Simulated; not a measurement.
# CuO (doublet): PBE, revPBE, r2SCAN, PBE0, B3LYP, wB97X-V, wB97M-V, B2PLYP over vertical spin and charge gaps, def2-SVP, part 2 of 3

Gaussian basis; def2-SVP, all electrons in the functionals, frozen cores in the correlation of double hybrids and RPA.

## (15) PBE0, charge 1, triplet

Contents of in.yaml:

```yaml
crystal:
  periodic: [false, false, false]
  atoms:
    - {symbol: Cu, position_ang: [0.000000, 0.000000, 0.000000]}
    - {symbol: O, position_ang: [0.000000, 0.000000, 1.758200]}
basis:
  gaussian: {orbitals: def2-SVP}
total_charge: 1
magnetization: {spin_polarized: true, initial_magnetization: 2}
hamiltonian: {xc: {name: PBE0}}
output: {orbitals: {seedname: orbitals}}
```

The run is started by

```sh
$ dft run in.yaml --threads 1 --pin off --events-out ev --progress --plain --max-ram 2393MiB
```

The program printed, cut to the lines that bear on the results:

```text
Functional definition: PBE0
  name "PBE0"
  cite "Adamo & Barone, J. Chem. Phys. 110, 6158 (1999) doi:10.1063/1.478522"
  cite "Perdew, Burke & Ernzerhof, Phys. Rev. Lett. 77, 3865 (1996) doi:10.1103/PhysRevLett.77.3865"
  parent pbe
[...]
474 factors; integrals over basis functions are off by at most 7.9e-4 eV
[...]
mean field -46659.13890141 eV, -1714.6917279267 hartree, gradient 1.2e-5 eV, S^2 2.011456; 2 other end points of the search recorded, 0 dependent functions left out
reference -46659.13897394 eV, -1714.6917305921 hartree; 19, 17 occupied and 26, 28 virtual orbitals, 474 factors
Total energy: -46659.13897394 eV, -1714.6917305921 hartree
```

Wall time 2.7 s (1 thread of Arm Neoverse V1, shared host).

From the report: ⟨S²⟩ of the determinant 2.011 (pure triplet: 2.00).

From charge 0, doublet: +845.3 kJ/mol.

The fields below are evaluated on a grid from the run's orbitals.

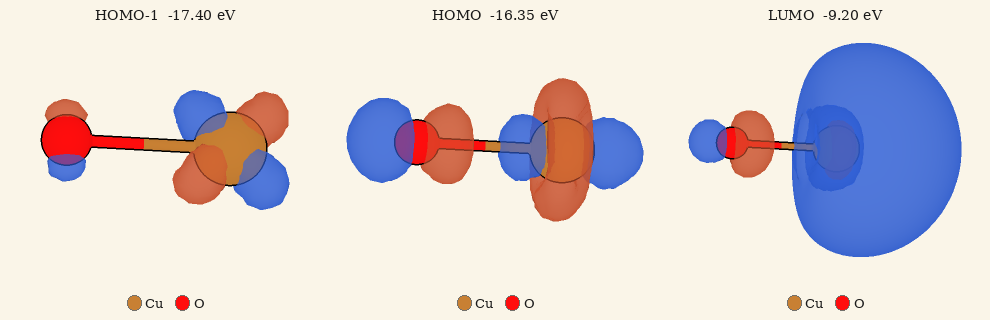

Frontier orbitals at PBE0/def2-SVP (alpha spin); each surface holds 70 % of the orbital's density, blue and red mark the sign.

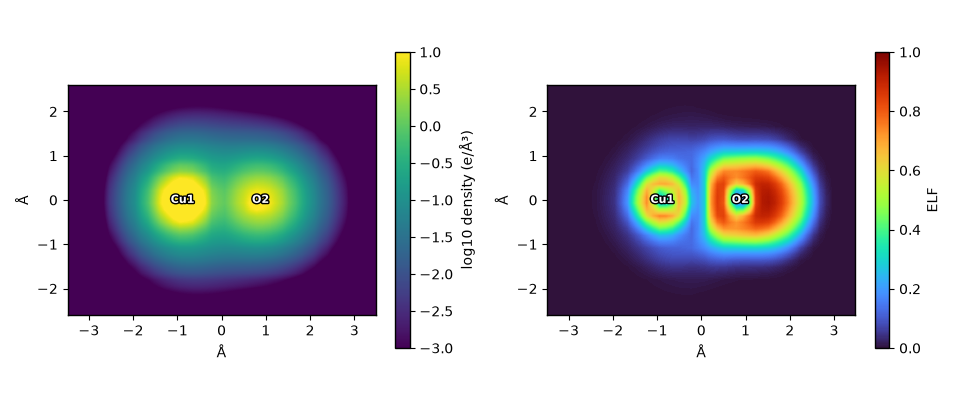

Density (left) and ELF (right) in a plane through or near 2 of the atoms.

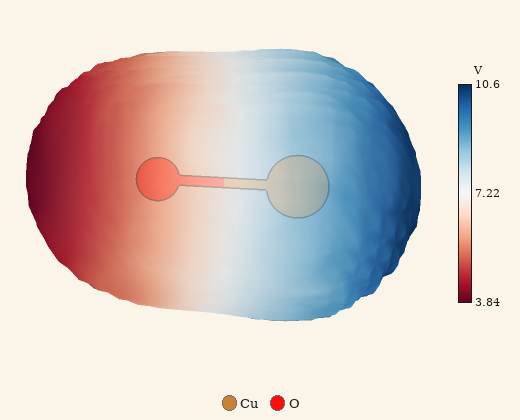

The potential that a unit positive charge feels on the 0.002 e/bohr³ surface, from 3.84 V near O2 to 10.61 V near Cu1.

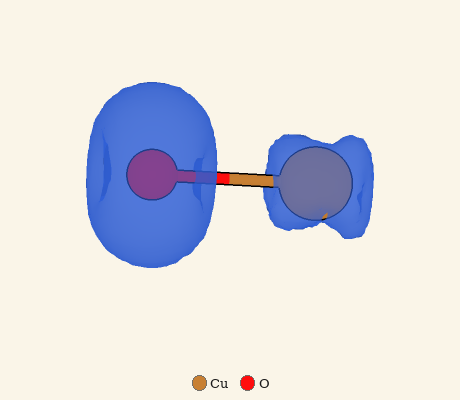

Spin density at ±0.1 e/Å³ (alpha excess blue, beta excess red).

## (16) B3LYP, charge 0, doublet

Contents of in.yaml:

```yaml
crystal:
  periodic: [false, false, false]
  atoms:
    - {symbol: Cu, position_ang: [0.000000, 0.000000, 0.000000]}
    - {symbol: O, position_ang: [0.000000, 0.000000, 1.758200]}
basis:
  gaussian: {orbitals: def2-SVP}
magnetization: {spin_polarized: true, initial_magnetization: 1}
hamiltonian: {xc: {name: B3LYP}}
```

Same command.

The program printed, cut to the lines that bear on the results:

```text
Functional definition: B3LYP
  name "B3LYP"
  cite "Stephens, Devlin, Chabalowski & Frisch, J. Phys. Chem. 98, 11623 (1994) doi:10.1021/j100096a001"
  cite "Becke, Phys. Rev. A 38, 3098 (1988) doi:10.1103/PhysRevA.38.3098"
  cite "Lee, Yang & Parr, Phys. Rev. B 37, 785 (1988) doi:10.1103/PhysRevB.37.785"
  cite "Vosko, Wilk & Nusair, Can. J. Phys. 58, 1200 (1980) doi:10.1139/p80-159"
[...]
474 factors; integrals over basis functions are off by at most 7.9e-4 eV
[...]
mean field -46678.05836371 eV, -1715.3870053421 hartree, gradient 5.9e-6 eV, S^2 0.771232; 7 other end points of the search recorded, 0 dependent functions left out
reference -46678.05859833 eV, -1715.3870139642 hartree; 19, 18 occupied and 26, 27 virtual orbitals, 474 factors
Total energy: -46678.05859833 eV, -1715.3870139642 hartree
```

It took 6 s on 1 thread of Arm Neoverse V1, shared host.

From the report: ⟨S²⟩ of the determinant 0.771 (pure doublet: 0.75).

## (17) B3LYP, charge 0, quartet

Edit in.yaml of step 16 so:

```diff
@@ -7,3 +7,3 @@
   gaussian: {orbitals: def2-SVP}
-magnetization: {spin_polarized: true, initial_magnetization: 1}
+magnetization: {spin_polarized: true, initial_magnetization: 3}
 hamiltonian: {xc: {name: B3LYP}}
```

The command is unchanged.

The program printed, cut to the lines that bear on the results:

```text
Functional definition: B3LYP
  name "B3LYP"
  cite "Stephens, Devlin, Chabalowski & Frisch, J. Phys. Chem. 98, 11623 (1994) doi:10.1021/j100096a001"
  cite "Becke, Phys. Rev. A 38, 3098 (1988) doi:10.1103/PhysRevA.38.3098"
  cite "Lee, Yang & Parr, Phys. Rev. B 37, 785 (1988) doi:10.1103/PhysRevB.37.785"
  cite "Vosko, Wilk & Nusair, Can. J. Phys. 58, 1200 (1980) doi:10.1139/p80-159"
[...]
474 factors; integrals over basis functions are off by at most 7.9e-4 eV
[...]
mean field -46676.52016686 eV, -1715.3304776503 hartree, gradient 4.2e-6 eV, S^2 3.763181; 3 other end points of the search recorded, 0 dependent functions left out
reference -46676.52036351 eV, -1715.3304848770 hartree; 20, 17 occupied and 25, 28 virtual orbitals, 474 factors
Total energy: -46676.52036351 eV, -1715.3304848770 hartree
```

Run time: 8 s. Hardware: 1 thread of Arm Neoverse V1, shared host.

From the report: ⟨S²⟩ of the determinant 3.763 (pure quartet: 3.75).

From charge 0, doublet: +148.4 kJ/mol.

## (18) B3LYP, charge 1, singlet

Edit in.yaml of step 17 so:

```diff
@@ -7,3 +7,4 @@
   gaussian: {orbitals: def2-SVP}
-magnetization: {spin_polarized: true, initial_magnetization: 3}
+total_charge: 1
+magnetization: {spin_polarized: true, initial_magnetization: 0}
 hamiltonian: {xc: {name: B3LYP}}
```

Same command.

The program printed, cut to the lines that bear on the results:

```text
Functional definition: B3LYP
  name "B3LYP"
  cite "Stephens, Devlin, Chabalowski & Frisch, J. Phys. Chem. 98, 11623 (1994) doi:10.1021/j100096a001"
  cite "Becke, Phys. Rev. A 38, 3098 (1988) doi:10.1103/PhysRevA.38.3098"
  cite "Lee, Yang & Parr, Phys. Rev. B 37, 785 (1988) doi:10.1103/PhysRevB.37.785"
  cite "Vosko, Wilk & Nusair, Can. J. Phys. 58, 1200 (1980) doi:10.1139/p80-159"
[...]
474 factors; integrals over basis functions are off by at most 7.9e-4 eV
[...]
mean field -46668.53877205 eV, -1715.0371668011 hartree, gradient 1.6e-5 eV, S^2 1.004298; 13 other end points of the search recorded, 0 dependent functions left out
reference -46668.53906520 eV, -1715.0371775741 hartree; 18, 18 occupied and 27, 27 virtual orbitals, 474 factors
Total energy: -46668.53906520 eV, -1715.0371775741 hartree
```

Wall time 12 s (1 thread of Arm Neoverse V1, shared host).

From the report: ⟨S²⟩ of the determinant 1.004 (pure singlet: 0.00). The determinant of B3LYP (⟨S²⟩ 1.00) is far from a pure spin state, so its energy mixes those of several spin states; that is harmless only where they are near-degenerate.

From charge 0, doublet: +918.5 kJ/mol.

## (19) B3LYP, charge 1, triplet

Edit in.yaml of step 18 so:

```diff
@@ -8,3 +8,3 @@
 total_charge: 1
-magnetization: {spin_polarized: true, initial_magnetization: 0}
+magnetization: {spin_polarized: true, initial_magnetization: 2}
 hamiltonian: {xc: {name: B3LYP}}
```

Launched as before.

The program printed, cut to the lines that bear on the results:

```text
Functional definition: B3LYP
  name "B3LYP"
  cite "Stephens, Devlin, Chabalowski & Frisch, J. Phys. Chem. 98, 11623 (1994) doi:10.1021/j100096a001"
  cite "Becke, Phys. Rev. A 38, 3098 (1988) doi:10.1103/PhysRevA.38.3098"
  cite "Lee, Yang & Parr, Phys. Rev. B 37, 785 (1988) doi:10.1103/PhysRevB.37.785"
  cite "Vosko, Wilk & Nusair, Can. J. Phys. 58, 1200 (1980) doi:10.1139/p80-159"
[...]
474 factors; integrals over basis functions are off by at most 7.9e-4 eV
[...]
mean field -46669.11327363 eV, -1715.0582793448 hartree, gradient 1.9e-5 eV, S^2 2.011181; 2 other end points of the search recorded, 0 dependent functions left out
reference -46669.11356648 eV, -1715.0582901069 hartree; 19, 17 occupied and 26, 28 virtual orbitals, 474 factors
Total energy: -46669.11356648 eV, -1715.0582901069 hartree
```

Wall time 2.5 s (1 thread of Arm Neoverse V1, shared host).

From the report: ⟨S²⟩ of the determinant 2.011 (pure triplet: 2.00).

From charge 0, doublet: +863.1 kJ/mol.

## (20) wB97X-V, charge 0, doublet

Contents of in.yaml:

```yaml
crystal:
  periodic: [false, false, false]
  atoms:
    - {symbol: Cu, position_ang: [0.000000, 0.000000, 0.000000]}
    - {symbol: O, position_ang: [0.000000, 0.000000, 1.758200]}
basis:
  gaussian: {orbitals: def2-SVP}
magnetization: {spin_polarized: true, initial_magnetization: 1}
hamiltonian: {xc: {name: wB97X-V}}
```

The command is unchanged.

The program printed, cut to the lines that bear on the results:

```text
Functional definition: wB97X-V
  name "wB97X-V"
  cite "Mardirossian & Head-Gordon, Phys. Chem. Chem. Phys. 16, 9904 (2014) doi:10.1039/C3CP54374A"
  cite "Becke, J. Chem. Phys. 107, 8554 (1997) doi:10.1063/1.475007"
  cite "Vydrov & Van Voorhis, J. Chem. Phys. 133, 244103 (2010) doi:10.1063/1.3521275"
[...]
      + integral(e_c_pw_opposite_spin*poly(b97_u_opposite, cos0, cos1)) + vv10(b, c)
474 factors; integrals over basis functions are off by at most 7.9e-4 eV
76 factors; integrals over basis functions are off by at most 1.4e-4 eV
[...]
mean field -46671.46909975 eV, -1715.1448543579 hartree, gradient 2.0e-5 eV, S^2 0.762809; 4 other end points of the search recorded, 0 dependent functions left out
reference -46671.46909631 eV, -1715.1448542314 hartree; 19, 18 occupied and 26, 27 virtual orbitals, 474 factors
Total energy: -46671.46909631 eV, -1715.1448542314 hartree
```

Run time: 10 s. Hardware: 1 thread of Arm Neoverse V1, shared host.

From the report: ⟨S²⟩ of the determinant 0.763 (pure doublet: 0.75).

## (21) wB97X-V, charge 1, triplet

Edit in.yaml of step 20 so:

```diff
@@ -7,3 +7,4 @@
   gaussian: {orbitals: def2-SVP}
-magnetization: {spin_polarized: true, initial_magnetization: 1}
+total_charge: 1
+magnetization: {spin_polarized: true, initial_magnetization: 2}
 hamiltonian: {xc: {name: wB97X-V}}
```

Same command.

The program printed, cut to the lines that bear on the results:

```text
Functional definition: wB97X-V
  name "wB97X-V"
  cite "Mardirossian & Head-Gordon, Phys. Chem. Chem. Phys. 16, 9904 (2014) doi:10.1039/C3CP54374A"
  cite "Becke, J. Chem. Phys. 107, 8554 (1997) doi:10.1063/1.475007"
  cite "Vydrov & Van Voorhis, J. Chem. Phys. 133, 244103 (2010) doi:10.1063/1.3521275"
[...]
      + integral(e_c_pw_opposite_spin*poly(b97_u_opposite, cos0, cos1)) + vv10(b, c)
474 factors; integrals over basis functions are off by at most 7.9e-4 eV
76 factors; integrals over basis functions are off by at most 1.4e-4 eV
[...]
mean field -46662.76503866 eV, -1714.8249860128 hartree, gradient 1.3e-5 eV, S^2 2.011621; 1 other end points of the search recorded, 0 dependent functions left out
reference -46662.76503534 eV, -1714.8249858908 hartree; 19, 17 occupied and 26, 28 virtual orbitals, 474 factors
Total energy: -46662.76503534 eV, -1714.8249858908 hartree
```

Run time: 8.5 s. Hardware: 1 thread of Arm Neoverse V1, shared host.

From the report: ⟨S²⟩ of the determinant 2.012 (pure triplet: 2.00).

From charge 0, doublet: +839.8 kJ/mol.

## (22) wB97M-V, charge 0, doublet

Contents of in.yaml:

```yaml
crystal:
  periodic: [false, false, false]
  atoms:
    - {symbol: Cu, position_ang: [0.000000, 0.000000, 0.000000]}
    - {symbol: O, position_ang: [0.000000, 0.000000, 1.758200]}
basis:
  gaussian: {orbitals: def2-SVP}
magnetization: {spin_polarized: true, initial_magnetization: 1}
hamiltonian: {xc: {name: wB97M-V}}
output: {forces: true, orbitals: {seedname: orbitals}}
```

The command is unchanged.

The program printed:

```text
Functional definition: wB97M-V
  name "wB97M-V"
  cite "Mardirossian & Head-Gordon, J. Chem. Phys. 144, 214110 (2016) doi:10.1063/1.4952647"
  cite "Becke, J. Chem. Phys. 107, 8554 (1997) doi:10.1063/1.475007"
  cite "Vydrov & Van Voorhis, J. Chem. Phys. 133, 244103 (2010) doi:10.1063/1.3521275"
  # Of w^i u^j: cxij and so on, Table III.
  parameter omega = 0.3/bohr
  parameter cx = 0.15
  parameter cx01 = 1.007
  parameter cx10 = 0.259
  parameter css00 = 0.443
  parameter css04 = -1.437
  parameter css10 = -4.535
  parameter css20 = -3.390
  parameter css43 = 4.278
  parameter cos00 = 1.000
  parameter cos10 = 1.358
  parameter cos20 = 2.924
  parameter cos21 = -8.812
  parameter cos60 = -1.390
  parameter cos61 = 9.142
  parameter b = 6.0
  parameter c = 0.01
  gx(w, u) = 1 - cx + cx01*u + cx10*w
  gss(w, u) = css00 + css04*u^4 + css10*w + css20*w^2 + css43*w^4*u^3
  gos(w, u) = cos00 + cos10*w + (cos20 + cos21*u)*w^2 + (cos60 + cos61*u)*w^6
  exchange = spin_sum(e_x_unif_sr(omega)*gx(b97_w, b97_u_x)) + cx*exact_x_sr(omega) + exact_x_lr(omega)
  correlation = spin_sum(e_c_pw_mod_same_spin*gss(b97_w, b97_u_same))
      + integral(e_c_pw_mod_opposite_spin*gos(b97_w_opposite, b97_u_opposite)) + vv10(b, c)
474 factors; integrals over basis functions are off by at most 7.9e-4 eV
76 factors; integrals over basis functions are off by at most 1.4e-4 eV
mean field evaluation 1: about -46670.4380 eV, gradient 2.9e1 eV
mean field evaluation 2: about -46668.6661 eV, gradient 4.0e1 eV
mean field evaluation 4: about -46673.5523 eV, gradient 2.2e0 eV
mean field evaluation 8: about -46673.6575 eV, gradient 1.0e-1 eV
mean field evaluation 16: about -46673.6579 eV, gradient 2.1e-3 eV
mean field -46673.65791742 eV, -1715.2252919235 hartree, gradient 4.6e-5 eV, S^2 0.763576; 1 other end points of the search recorded, 0 dependent functions left out
the calculation of the forces begins
reference -46673.65799684 eV, -1715.2252948422 hartree; 19, 18 occupied and 26, 27 virtual orbitals, 474 factors
Total energy: -46673.65799684 eV, -1715.2252948422 hartree
Atom 0 at     0.000000     0.000000     0.000000 Å, force     0.000000    -0.000000    -0.003523 eV/Å
Atom 1 at     0.000000     0.000000     1.758200 Å, force     0.000000     0.000000     0.003523 eV/Å
Dipole moment:    -0.000000     0.000000    -1.026482 e Å
```

Wall time 13 s (1 thread of Arm Neoverse V1, shared host).

From the report: ⟨S²⟩ of the determinant 0.764 (pure doublet: 0.75).

## (23) wB97M-V, charge 0, quartet

Contents of in.yaml:

```yaml
crystal:
  periodic: [false, false, false]
  atoms:
    - {symbol: Cu, position_ang: [0.000000, 0.000000, 0.000000]}
    - {symbol: O, position_ang: [0.000000, 0.000000, 1.758200]}
basis:
  gaussian: {orbitals: def2-SVP}
magnetization: {spin_polarized: true, initial_magnetization: 3}
hamiltonian: {xc: {name: wB97M-V}}
output: {orbitals: {seedname: orbitals}}
```

Launched as before.

The program printed, cut to the lines that bear on the results:

```text
Functional definition: wB97M-V
  name "wB97M-V"
  cite "Mardirossian & Head-Gordon, J. Chem. Phys. 144, 214110 (2016) doi:10.1063/1.4952647"
  cite "Becke, J. Chem. Phys. 107, 8554 (1997) doi:10.1063/1.475007"
  cite "Vydrov & Van Voorhis, J. Chem. Phys. 133, 244103 (2010) doi:10.1063/1.3521275"
  # Of w^i u^j: cxij and so on, Table III.
[...]
  gx(w, u) = 1 - cx + cx01*u + cx10*w
[...]
474 factors; integrals over basis functions are off by at most 7.9e-4 eV
76 factors; integrals over basis functions are off by at most 1.4e-4 eV
[...]
mean field -46671.88407705 eV, -1715.1601044925 hartree, gradient 4.1e-6 eV, S^2 3.767234; 4 other end points of the search recorded, 0 dependent functions left out
reference -46671.88412208 eV, -1715.1601061471 hartree; 20, 17 occupied and 25, 28 virtual orbitals, 474 factors
Total energy: -46671.88412208 eV, -1715.1601061471 hartree
```

It took 32 s on 1 thread of Arm Neoverse V1, shared host.

From the report: ⟨S²⟩ of the determinant 3.767 (pure quartet: 3.75).

From charge 0, doublet: +171.2 kJ/mol.

## (24) wB97M-V, charge 1, singlet

Contents of in.yaml:

```yaml
crystal:
  periodic: [false, false, false]
  atoms:
    - {symbol: Cu, position_ang: [0.000000, 0.000000, 0.000000]}
    - {symbol: O, position_ang: [0.000000, 0.000000, 1.758200]}
basis:
  gaussian: {orbitals: def2-SVP}
total_charge: 1
magnetization: {spin_polarized: true, initial_magnetization: 0}
hamiltonian: {xc: {name: wB97M-V}}
output: {forces: true, orbitals: {seedname: orbitals}}
```

The command is unchanged.

The program printed:

```text
Functional definition: wB97M-V
  name "wB97M-V"
  cite "Mardirossian & Head-Gordon, J. Chem. Phys. 144, 214110 (2016) doi:10.1063/1.4952647"
  cite "Becke, J. Chem. Phys. 107, 8554 (1997) doi:10.1063/1.475007"
  cite "Vydrov & Van Voorhis, J. Chem. Phys. 133, 244103 (2010) doi:10.1063/1.3521275"
  # Of w^i u^j: cxij and so on, Table III.
  parameter omega = 0.3/bohr
  parameter cx = 0.15
  parameter cx01 = 1.007
  parameter cx10 = 0.259
  parameter css00 = 0.443
  parameter css04 = -1.437
  parameter css10 = -4.535
  parameter css20 = -3.390
  parameter css43 = 4.278
  parameter cos00 = 1.000
  parameter cos10 = 1.358
  parameter cos20 = 2.924
  parameter cos21 = -8.812
  parameter cos60 = -1.390
  parameter cos61 = 9.142
  parameter b = 6.0
  parameter c = 0.01
  gx(w, u) = 1 - cx + cx01*u + cx10*w
  gss(w, u) = css00 + css04*u^4 + css10*w + css20*w^2 + css43*w^4*u^3
  gos(w, u) = cos00 + cos10*w + (cos20 + cos21*u)*w^2 + (cos60 + cos61*u)*w^6
  exchange = spin_sum(e_x_unif_sr(omega)*gx(b97_w, b97_u_x)) + cx*exact_x_sr(omega) + exact_x_lr(omega)
  correlation = spin_sum(e_c_pw_mod_same_spin*gss(b97_w, b97_u_same))
      + integral(e_c_pw_mod_opposite_spin*gos(b97_w_opposite, b97_u_opposite)) + vv10(b, c)
474 factors; integrals over basis functions are off by at most 7.9e-4 eV
76 factors; integrals over basis functions are off by at most 1.4e-4 eV
mean field evaluation 1: about -46648.5017 eV, gradient 6.6e1 eV
mean field evaluation 2: about -46488.3867 eV, gradient 2.3e2 eV
mean field evaluation 4: about -46662.3034 eV, gradient 1.4e1 eV
mean field evaluation 8: about -46662.9232 eV, gradient 2.0e-1 eV
mean field evaluation 16: about -46662.9501 eV, gradient 3.9e-4 eV
mean field evaluation 32: about -46664.1830 eV, gradient 9.2e-4 eV
mean field evaluation 64: about -46659.4860 eV, gradient 1.0e-3 eV
mean field evaluation 96: about -46659.4593 eV, gradient 3.7e-1 eV
mean field evaluation 128: about -46663.4640 eV, gradient 2.3e0 eV
mean field evaluation 160: about -46664.0733 eV, gradient 5.2e0 eV
mean field evaluation 192: about -46663.9475 eV, gradient 9.9e-1 eV
mean field -46664.18301087 eV, -1714.8770955301 hartree, gradient 1.2e-5 eV, S^2 1.004497; 15 other end points of the search recorded, 0 dependent functions left out
the calculation of the forces begins
reference -46664.18312344 eV, -1714.8770996672 hartree; 18, 18 occupied and 27, 27 virtual orbitals, 474 factors
Total energy: -46664.18312344 eV, -1714.8770996672 hartree
Atom 0 at     0.000000     0.000000     0.000000 Å, force     0.000000    -0.000000    -0.684499 eV/Å
Atom 1 at     0.000000     0.000000     1.758200 Å, force     0.000000     0.000000     0.684499 eV/Å
Dipole moment:    -0.000000     0.000000    -0.585003 e Å
```

It took 61 s on 1 thread of Arm Neoverse V1, shared host.

From the report: ⟨S²⟩ of the determinant 1.004 (pure singlet: 0.00). The determinant of wB97M-V (⟨S²⟩ 1.00) is far from a pure spin state, so its energy mixes those of several spin states; that is harmless only where they are near-degenerate.

From charge 0, doublet: +914.2 kJ/mol.

## (25) wB97M-V, charge 1, triplet

Edit in.yaml of step 24 so:

```diff
@@ -8,4 +8,4 @@
 total_charge: 1
-magnetization: {spin_polarized: true, initial_magnetization: 0}
+magnetization: {spin_polarized: true, initial_magnetization: 2}
 hamiltonian: {xc: {name: wB97M-V}}
-output: {forces: true, orbitals: {seedname: orbitals}}
+output: {orbitals: {seedname: orbitals}}
```

Launched as before.

The program printed, cut to the lines that bear on the results:

```text
Functional definition: wB97M-V
  name "wB97M-V"
  cite "Mardirossian & Head-Gordon, J. Chem. Phys. 144, 214110 (2016) doi:10.1063/1.4952647"
  cite "Becke, J. Chem. Phys. 107, 8554 (1997) doi:10.1063/1.475007"
  cite "Vydrov & Van Voorhis, J. Chem. Phys. 133, 244103 (2010) doi:10.1063/1.3521275"
  # Of w^i u^j: cxij and so on, Table III.
[...]
  gx(w, u) = 1 - cx + cx01*u + cx10*w
[...]
474 factors; integrals over basis functions are off by at most 7.9e-4 eV
76 factors; integrals over basis functions are off by at most 1.4e-4 eV
[...]
mean field -46664.92995576 eV, -1714.9045452486 hartree, gradient 1.1e-5 eV, S^2 2.012407; 2 other end points of the search recorded, 0 dependent functions left out
reference -46664.93007011 eV, -1714.9045494507 hartree; 19, 17 occupied and 26, 28 virtual orbitals, 474 factors
Total energy: -46664.93007011 eV, -1714.9045494507 hartree
```

Run time: 9 s. Hardware: 1 thread of Arm Neoverse V1, shared host.

From the report: ⟨S²⟩ of the determinant 2.012 (pure triplet: 2.00).

From charge 0, doublet: +842.1 kJ/mol.

## (26) B2PLYP, charge 0, doublet

Contents of in.yaml:

```yaml
crystal:
  periodic: [false, false, false]
  atoms:
    - {symbol: Cu, position_ang: [0.000000, 0.000000, 0.000000]}
    - {symbol: O, position_ang: [0.000000, 0.000000, 1.758200]}
basis:
  gaussian: {orbitals: def2-SVP}
magnetization: {spin_polarized: true, initial_magnetization: 1}
hamiltonian: {xc: {name: B2PLYP}}
correlation: {electrons: outside_noble_gas}
```

Same command.

The program printed, cut to the lines that bear on the results:

```text
Functional definition: B2PLYP
  name "B2PLYP"
  cite "Grimme, J. Chem. Phys. 124, 034108 (2006) doi:10.1063/1.2148954"
  cite "Becke, Phys. Rev. A 38, 3098 (1988) doi:10.1103/PhysRevA.38.3098"
  cite "Lee, Yang & Parr, Phys. Rev. B 37, 785 (1988) doi:10.1103/PhysRevB.37.785"
[...]
474 factors; integrals over basis functions are off by at most 7.9e-4 eV
[...]
mean field -46661.73422250 eV, -1714.7871042175 hartree, gradient 4.9e-6 eV, S^2 0.777479; 4 other end points of the search recorded, 0 dependent functions left out
10 core orbitals not correlated: weight in the atoms' cores, before any rotation towards them, 1.000 or more for the frozen orbitals, at most 0.000 for the correlated occupied ones
reference -46661.73437334 eV, -1714.7871097606 hartree; 9, 8 occupied and 26, 27 virtual orbitals, 474 factors
second order -15.29694729 eV of doubles, -0.00000000 eV of singles
Total energy: -46665.86454910 eV, -1714.9388909205 hartree
```

Run time: 3.6 s. Hardware: 1 thread of Arm Neoverse V1, shared host.

From the report: ⟨S²⟩ of the determinant 0.777 (pure doublet: 0.75).

(Continued in part 3 of 3.)
